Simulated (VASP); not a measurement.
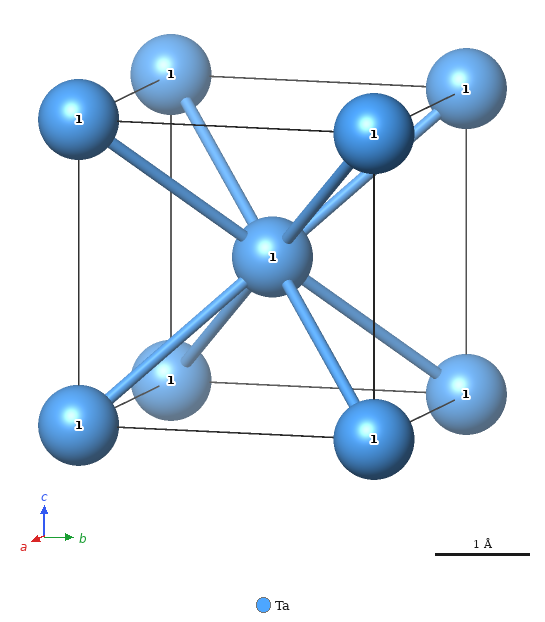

Fig. 1: The structure as given in the input (ball-and-stick view of the cell 2 times as large as that of the calculation, set on its symmetry axes, seen slightly off an axis; atoms are numbered from 1 in the order of the input).

Geometry relaxation, with input and output: Ta (part 1 of 2)

The run: geometry relaxation of Ta (Im-3m, 1 atom in the cell). Method and program: Kohn-Sham DFT of a periodic cell, r2SCAN with rVV10, VASP PAW PBE potentials, recommended, no spin polarisation (VASP 6.6.1).

The structure derives from an entry of the Crystallography Open Database.

### INCAR
```
SYSTEM = Ta
ALGO = Normal
BPARAM = 11.95
CPARAM = 0.0093
EDIFF = 1E-7
EDIFFG = -0.002
ENCUT = 520
IBRION = 2
ISIF = 3
ISMEAR = 0
IVDW_NL = 2
LASPH = .TRUE.
LCHARG = .FALSE.
LMIXTAU = .TRUE.
LREAL = .FALSE.
LUSE_VDW = .TRUE.
LWAVE = .FALSE.
METAGGA = R2SCAN
NELM = 60
NSW = 80
PREC = Accurate
SIGMA = 0.1
```

### KPOINTS
```
k-points
0
G
  18 18 18
  0 0 0
```

### POSCAR
```
Ta
1.0
   -1.6512800000      1.6512800000      1.6512800000
    1.6512800000     -1.6512800000      1.6512800000
    1.6512800000      1.6512800000     -1.6512800000
Ta
1
Direct
    0.0000000000      0.0000000000      0.0000000000
```

Launched with:
```bash
cat potpaw_PBE.64/Ta_pv/POTCAR > POTCAR
mpirun -np 1 vasp_std > vasp.out
```

### OSZICAR
```
N       E                     dE             d eps       ncg     rms          rms(c)
DAV:   1     0.854956568184E+01    0.85496E+01   -0.68199E+03  3534   0.121E+03
DAV:   2    -0.510023145338E+02   -0.59552E+02   -0.58594E+02  4405   0.254E+02
DAV:   3    -0.517366576746E+02   -0.73434E+00   -0.69277E+00  4255   0.282E+01
DAV:   4    -0.517452080942E+02   -0.85504E-02   -0.85139E-02  4119   0.195E+00
DAV:   5    -0.517452786870E+02   -0.70593E-04   -0.70582E-04  4065   0.157E-01    0.145E+01
DAV:   6    -0.479338213849E+02    0.38115E+01   -0.14138E+00  3652   0.166E+01    0.572E+00
DAV:   7    -0.484968607962E+02   -0.56304E+00   -0.24088E-01  3529   0.636E+00    0.177E+00
DAV:   8    -0.480767994663E+02    0.42006E+00   -0.34162E-01  3563   0.726E+00    0.717E-01
DAV:   9    -0.483812604079E+02   -0.30446E+00   -0.46636E-02  3602   0.214E+00    0.382E-01
DAV:  10    -0.484054417400E+02   -0.24181E-01   -0.50104E-03  3561   0.819E-01    0.336E-01
DAV:  11    -0.484100274882E+02   -0.45857E-02   -0.58604E-03  3614   0.932E-01    0.120E-01
DAV:  12    -0.484110663435E+02   -0.10389E-02   -0.97173E-04  3581   0.390E-01    0.334E-02
DAV:  13    -0.484110615356E+02    0.48078E-05   -0.22249E-05  4230   0.594E-02    0.323E-02
DAV:  14    -0.484110594026E+02    0.21331E-05   -0.23955E-06  3903   0.216E-02    0.260E-02
DAV:  15    -0.484110565330E+02    0.28695E-05   -0.12527E-05  3670   0.492E-02    0.310E-03
DAV:  16    -0.484110614676E+02   -0.49346E-05   -0.10313E-06  3640   0.116E-02    0.227E-03
DAV:  17    -0.484110596180E+02    0.18496E-05   -0.13593E-07  2278   0.547E-03    0.137E-03
DAV:  18    -0.484110607828E+02   -0.11648E-05   -0.80739E-08  1781   0.367E-03    0.352E-04
DAV:  19    -0.484110600698E+02    0.71298E-06   -0.31551E-08  1770   0.288E-03    0.471E-04
DAV:  20    -0.484110602073E+02   -0.13750E-06   -0.79069E-09  1770   0.143E-03    0.113E-04
DAV:  21    -0.484110601679E+02    0.39435E-07   -0.10108E-09  1768   0.461E-04
   1 F= -.48411060E+02 E0= -.48408306E+02  d E =-.484111E+02
       N       E                     dE             d eps       ncg     rms          rms(c)
DAV:   1    -0.484112842691E+02   -0.22406E-03   -0.88436E-03  3583   0.140E+00    0.147E-01
DAV:   2    -0.484110679665E+02    0.21630E-03   -0.29935E-04  3583   0.220E-01    0.500E-02
DAV:   3    -0.484110283716E+02    0.39595E-04   -0.17215E-04  3571   0.164E-01    0.184E-02
DAV:   4    -0.484109879965E+02    0.40375E-04   -0.61119E-05  3571   0.969E-02    0.786E-03
DAV:   5    -0.484110423242E+02   -0.54328E-04   -0.26746E-05  3529   0.669E-02    0.163E-03
DAV:   6    -0.484110417829E+02    0.54128E-06   -0.90007E-07  3736   0.123E-02    0.166E-03
DAV:   7    -0.484110424701E+02   -0.68723E-06   -0.12357E-07  2655   0.538E-03    0.544E-04
DAV:   8    -0.484110423239E+02    0.14625E-06   -0.75937E-09  1762   0.118E-03    0.112E-04
DAV:   9    -0.484110423754E+02   -0.51484E-07   -0.54260E-09  1761   0.975E-04
   2 F= -.48411042E+02 E0= -.48408301E+02  d E =0.177925E-04
       N       E                     dE             d eps       ncg     rms          rms(c)
DAV:   1    -0.484111768628E+02   -0.13454E-03   -0.39854E-03  3582   0.943E-01    0.987E-02
DAV:   2    -0.484110819129E+02    0.94950E-04   -0.13506E-04  3585   0.147E-01    0.335E-02
DAV:   3    -0.484110598320E+02    0.22081E-04   -0.77452E-05  3581   0.110E-01    0.123E-02
DAV:   4    -0.484110442610E+02    0.15571E-04   -0.27449E-05  3569   0.650E-02    0.524E-03
DAV:   5    -0.484110643663E+02   -0.20105E-04   -0.12050E-05  3529   0.450E-02    0.108E-03
DAV:   6    -0.484110654098E+02   -0.10435E-05   -0.41192E-07  3704   0.827E-03    0.110E-03
DAV:   7    -0.484110652699E+02    0.13984E-06   -0.58346E-08  1799   0.376E-03    0.290E-04
DAV:   8    -0.484110653566E+02   -0.86661E-07   -0.52321E-09  1760   0.947E-04
   3 F= -.48411065E+02 E0= -.48408316E+02  d E =-.518871E-05
```

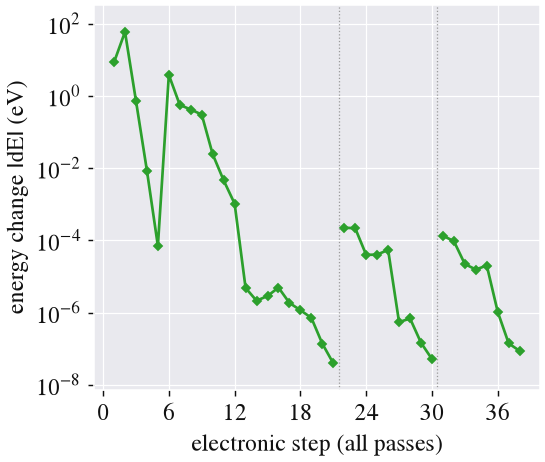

Fig. 2: Convergence of the self-consistent field: energy change |dE| against the electronic step. Each stretch between dotted lines is the SCF of one geometry step of a relaxation. The 3 ionic steps take 8 to 21 electronic steps each. The density is held fixed in the first few steps, and dE rises again when its update begins.

### Parts of OUTCAR
```
SYSTEM = Ta
   BPARAM = 11.95
   EDIFF = 1E-7
   EDIFFG = -0.002
   ENCUT = 520
   IBRION = 2
   ISIF = 3
   ISMEAR = 0
   IVDW_NL = 2
   LASPH = .TRUE.
   LREAL = .FALSE.
   METAGGA = R2SCAN
   NELM = 60
   NSW = 80
   PREC = Accurate

 ion  position               nearest neighbor table
   1  0.000  0.000  0.000-

  LATTYP: Found a body centered cubic cell.
 ALAT       =     3.3025600000

  Lattice vectors:

 A1 = (  -1.6512800000,   1.6512800000,   1.6512800000)
 A2 = (   1.6512800000,  -1.6512800000,   1.6512800000)
 A3 = (   1.6512800000,   1.6512800000,  -1.6512800000)

Analysis of symmetry for initial positions (statically):
=====================================================================
 Subroutine PRICEL returns:
 Original cell was already a primitive cell.

 Routine SETGRP: Setting up the symmetry group for a
 body centered cubic supercell.

 Subroutine GETGRP returns: Found 48 space group operations
 (whereof 48 operations were pure point group operations)
 out of a pool of 48 trial point group operations.

The static configuration has the point symmetry O_h .

Analysis of symmetry for dynamics (positions and initial velocities):
=====================================================================
 Subroutine PRICEL returns:
 Original cell was already a primitive cell.

 Routine SETGRP: Setting up the symmetry group for a
 body centered cubic supercell.

 Subroutine GETGRP returns: Found 48 space group operations
 (whereof 48 operations were pure point group operations)
 out of a pool of 48 trial point group operations.

The dynamic configuration has the point symmetry O_h .

 Subroutine INISYM returns: Found 48 space group operations
 (whereof 48 operations are pure point group operations),
 and found     1 'primitive' translations

----------------------------------------------------------------------------------------

                                     Primitive cell

  volume of cell :      18.0104

  direct lattice vectors                    reciprocal lattice vectors
    -1.651280000  1.651280000  1.651280000     0.000000000  0.302795407  0.302795407
     1.651280000 -1.651280000  1.651280000     0.302795407  0.000000000  0.302795407
     1.651280000  1.651280000 -1.651280000     0.302795407  0.302795407  0.000000000

  length of vectors
     2.860100858  2.860100858  2.860100858     0.428217371  0.428217371  0.428217371

  position of ions in fractional coordinates (direct lattice)
     0.000000000  0.000000000  0.000000000

  ion indices of the primitive-cell ions
   primitive index   ion index
                 1           1

----------------------------------------------------------------------------------------

 KPOINTS: k-points

Automatic generation of k-mesh.
 Grid dimensions read from file:
 generate k-points for:   18   18   18

 Generating k-lattice:

  Cartesian coordinates                     Fractional coordinates (reciprocal lattice)
     0.000000000  0.016821967  0.016821967     0.055555556  0.000000000  0.000000000
     0.016821967  0.000000000  0.016821967     0.000000000  0.055555556  0.000000000
     0.016821967  0.016821967  0.000000000     0.000000000  0.000000000  0.055555556

  Length of vectors
     0.023789854  0.023789854  0.023789854

  Shift w.r.t. Gamma in fractional coordinates (k-lattice)
     0.000000000  0.000000000  0.000000000

 Subroutine IBZKPT returns following result:
 ===========================================

 Found    195 irreducible k-points:

 Following reciprocal coordinates:
            Coordinates               Weight
  0.000000  0.000000  0.000000      1.000000
  0.055556  0.000000  0.000000     12.000000
  0.111111  0.000000  0.000000     12.000000
  0.166667  0.000000  0.000000     12.000000
  0.222222  0.000000  0.000000     12.000000
  0.277778  0.000000  0.000000     12.000000
  0.333333  0.000000  0.000000     12.000000
  0.388889  0.000000  0.000000     12.000000
  0.444444  0.000000  0.000000     12.000000
  0.500000  0.000000  0.000000      6.000000
  0.055556  0.055556  0.000000     24.000000
  0.111111  0.055556 -0.000000     48.000000
  0.166667  0.055556  0.000000     48.000000
  0.222222  0.055556 -0.000000     48.000000
  0.277778  0.055556 -0.000000     48.000000
  0.333333  0.055556  0.000000     48.000000
  0.388889  0.055556 -0.000000     48.000000
  0.444444  0.055556  0.000000     48.000000
  0.111111  0.111111  0.000000     24.000000
  0.166667  0.111111  0.000000     48.000000
  0.222222  0.111111 -0.000000     48.000000
  0.277778  0.111111  0.000000     48.000000
  0.333333  0.111111  0.000000     48.000000
  0.388889  0.111111  0.000000     48.000000
 [... further k-points ...]
   k-points           NKPTS =    195   k-points in BZ     NKDIM =    195   number of bands    NBANDS=      9
   number of dos      NEDOS =    301   number of ions     NIONS =      1
   total plane-waves  NPLWV =  13824
   dimension x,y,z NGX =    24 NGY =   24 NGZ =   24
   dimension x,y,z NGXF=    48 NGYF=   48 NGZF=   48
   ions per type =               1
   NGX,Y,Z   is equivalent  to a cutoff of  13.95, 13.95, 13.95 a.u.
   NGXF,Y,Z  is equivalent  to a cutoff of  27.90, 27.90, 27.90 a.u.
 SYSTEM =  Ta
   PREC   = accura    normal or accurate (medium, high low for compatibility)
   ISTART =      0    job   : 0-new  1-cont  2-samecut
   ICHARG =      2    charge: 1-file 2-atom 10-const
   ISPIN  =      1    spin polarized calculation?
   LNONCOLLINEAR =      F non collinear calculations
   LSORBIT =      F    spin-orbit coupling
   LASPH  =      T    aspherical Exc in radial PAW
   ENCUT  =  520.0 eV  38.22 Ry    6.18 a.u.   5.32  5.32  5.32*2*pi/ulx,y,z
   NELM   =     60;   NELMIN=  2; NELMDL= -5     # of ELM steps
   EDIFF  = 0.1E-06   stopping-criterion for ELM
   LREAL  =      F    real-space projection
   EDIFFG = -.2E-02   stopping-criterion for IOM
   NSW    =     80    number of steps for IOM
   IBRION =      2    ionic relax: 0-MD 1-quasi-New 2-CG
   NFREE  =      1    steps in history (QN), initial steepest desc. (CG)
   ISIF   =      3    stress and relaxation
   ISYM   =      2    0-nonsym 1-usesym 2-fastsym
   POTIM  = 0.5000    time-step for ionic-motion
   TEBEG  =    0.0;   TEEND  =   0.0 temperature during run
   PSTRESS=    0.0 pullay stress
   NELECT =      11.0000    total number of electrons
   NUPDOWN=      -1.0000    fix difference up-down
   EMIN   =  10.00;   EMAX   =-10.00  energy-range for DOS
   EFERMI =   0.00;   METHOD = LEGACY
   ISMEAR =     0;   SIGMA  =   0.10  broadening in eV -4-tet -1-fermi 0-gaus
   EFERMI_NEDOS =   21; number of points for ismear=-14 and -15
   IALGO  =     38    algorithm
   IMIX   =      4    mixing-type and parameters
     AMIX     =   0.40;   BMIX     =  1.00
     AMIX_MAG =   1.60;   BMIX_MAG =  1.00
  volume/ion in A,a.u.               =      18.01       121.54
  Fermi-wavevector in a.u.,A,eV,Ry     =   1.388988  2.624806 26.249534  1.929286
  Thomas-Fermi vector in A             =   2.513061
   LORBIT       =      0    0 simple, 1 ext, 2 COOP (PROOUT), +10 PAW based schemes
   METAGGA = R2SCAN    functional components
   LHFCALC =     F    Hartree Fock is set to
   AEXX    =    0.0000 exact exchange contribution
```

Cost: the VASP run behind this took 2.3 min on one MPI rank of Intel Xeon 6975P-C (Granite Rapids). The host was shared, so the time is rough.
